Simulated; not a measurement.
# HfIr₃ in the zone of its parent lattice

HfIr₃ in the cubic space group Pm3̄m, a = 3.926 Å. The primitive cell is four times as large as that of a simpler lattice with one atom a cell, if the elements that take turns on its sites are counted as one. Left: every level that holds over 1.5 % of a small-cell state at that k, drawn alike. Right: the same levels with an area in proportion to that share. Taken from an LDA calculation by the program (a plane-wave cutoff of 420 eV and 10 × 10 × 10 k-points). Zero is the Fermi level. Labels are those of the small cell's zone, taken as ideal.

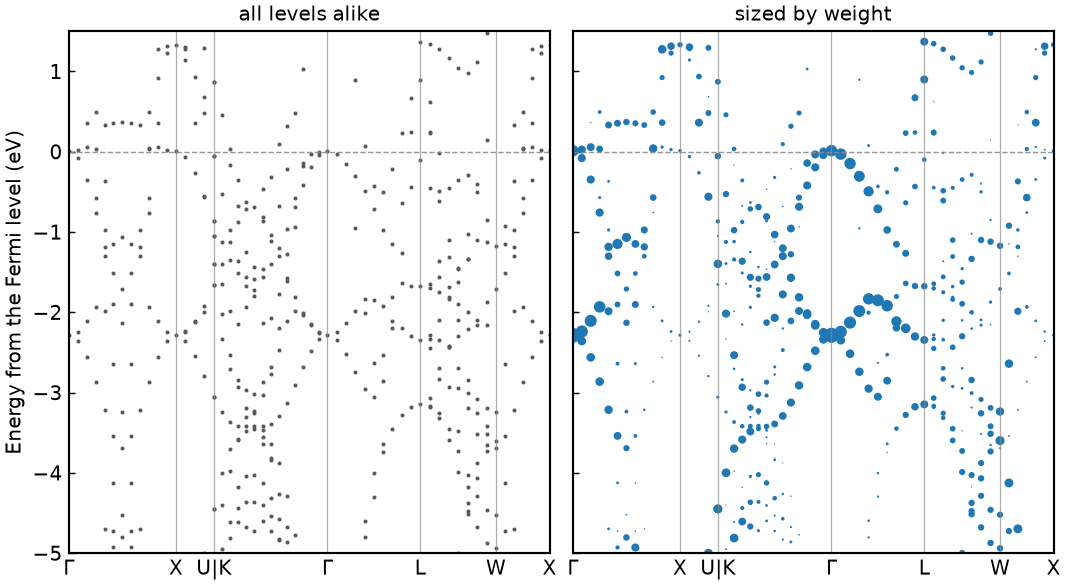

Levels that hold at least 0.8 of a state, those at one energy counted together, carry 40 % of the filled weight down to −5.0 eV, fragments under one half 34 %. Some bands run through, others break up into pieces. Deeper bands aren't counted, and may be mixed less or more.

## Read from the plot

1. Why are some of the bands faint?

## Answers

1. The true cell is four times as large, so four wave vectors of the small cell fold onto one, and the order mixes their states. A state's shares over them add up to one. A state that is faint here has its weight at the others.

At this cell the functional itself gives a pressure of −6 GPa. Spin–orbit coupling is left out; with Ir and Hf it would split and shift some states.

The run (SCF, states at listed k-points, bands and DOS, LDA, HfIr3, 4 atoms, k-mesh 10×10×10, cutoff 420 eV, dense mesh 12×12×12) took 13 s on 4 threads of Intel Xeon Platinum 8488C (Sapphire Rapids), shared host.
